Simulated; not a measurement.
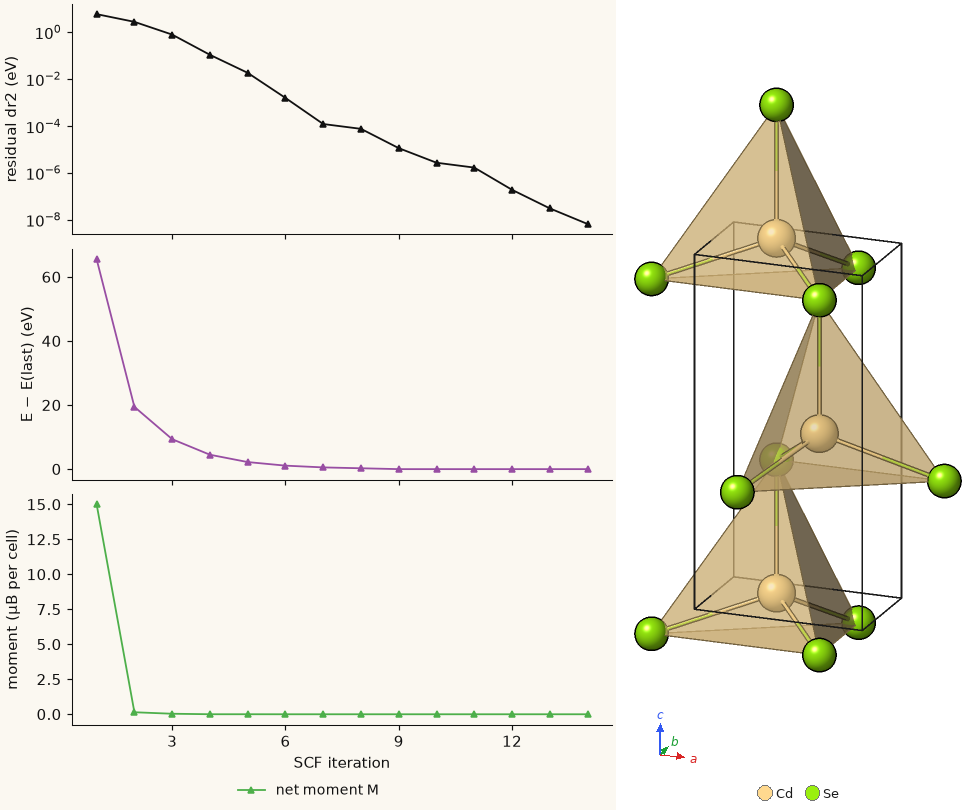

Beside the plot: the structure in its conventional cell.

The plot shows the SCF iterations of a calculation: density residual dr2, Harris–Foulkes energy less its last value, magnetic moments. dr2 is the charge part; the magnetisation has a residual of its own.

CdSe (4 atoms in the cell), run with an electronic-structure code.

```
crystal:
  lattice:
    - [4.3390999391, 0.0, 0.0]
    - [-2.1695499695, 3.7577707768, 0.0]
    - [0.0, 0.0, 7.0812827074]
  atoms:
    - { symbol: Cd, position: [0.3333333333, 0.6666666667, 0.0045810803] }
    - { symbol: Cd, position: [0.6666666667, 0.3333333333, 0.5045810803] }
    - { symbol: Se, position: [0.3333333333, 0.6666666667, 0.3804189197] }
    - { symbol: Se, position: [0.6666666667, 0.3333333333, 0.8804189197] }
basis:
  ecutwfc: 420
kpoints:
  mp_grid: { grid: [12, 12, 6] }
hamiltonian:
  xc: pbe
scf:
  occupations: { method: gaussian, width: 0.02 }
  max_iter: 60
output:
  forces: true
  eigenvalues: true
  stress: true
magnetization:
  spin_polarized: true
  initial_magnetization: 15
```

Run as:
```bash
dft run input.yaml --threads 1 --pin off --max-ram 2560MiB --backend cpu --events-out ev --progress --plain --runs-dir out
```

Question: Did the calculation converge?

Answer: The run converged; it took 14 iterations. The residual falls at every step. The program keeps the magnetisation out of the quasi-Newton mixer until iteration 7 and then restarts the mixer with it.

Question: How do the moments develop?

Answer: The net moment goes from 15.0 to 0.0 μB per cell, so the magnetism dies out.

Question: Is anything amiss with this input?

Answer: The input holds an odd setting (an impossible spin). The SCF closed; whether the result suffers can't be told from this run alone.

Timing: the run behind this (4 atoms in its input) took 2 min of wall time on one thread of Arm Neoverse V2, with a peak memory of 0.78 GiB. The host was shared, and the program was a development build.
